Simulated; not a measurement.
# Direct or indirect: BaO (Fm-3m)

```
Ba O
1.0
     0.00000    2.75000    2.75000
     2.75000    0.00000    2.75000
     2.75000    2.75000    0.00000
Ba O
1 1
Direct
  0.00000 0.00000 0.00000
  0.50000 0.50000 0.50000
```

Method: PBE, independent particles, without spin-orbit coupling, line width 0.1 eV (Gaussian). The band structure gives a fundamental gap of 1.97 eV. The spectrum of vertical transitions near the edge:

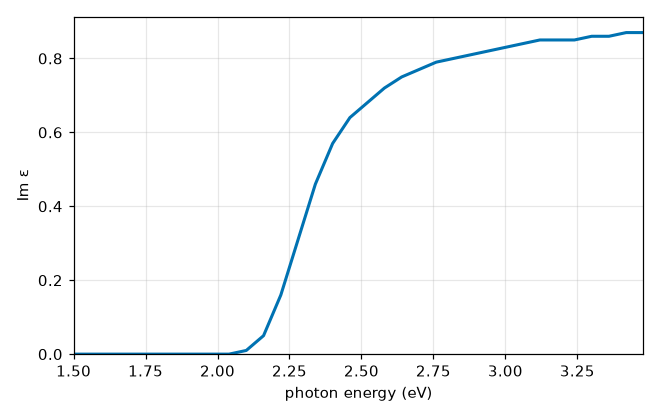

Task: Is the gap direct or indirect, and about where do vertical transitions set in?

Result: Direct: the band path has its least direct gap at the fundamental one, 1.97 eV, and the curves rise from there. Lines are broadened by 0.1 eV, which spreads the edge.

Wall times of the underlying runs (PBE, BaO, 2 atoms, k-mesh 7×7×7, cutoff 420 eV), all on 4 threads of Intel Xeon 6975P-C (Granite Rapids), shared host:

| run | dense mesh | wall time |
| --- | --- | --- |
| SCF and bands | – | 0.45 s |
| SCF and optical response | 12×12×12 | 3.4 s |

[Logs are printed without paths, hosts, clocks, repeated set-up lines and the standing remarks that a program may print on its own settings, such as how far it seeks lower states.]
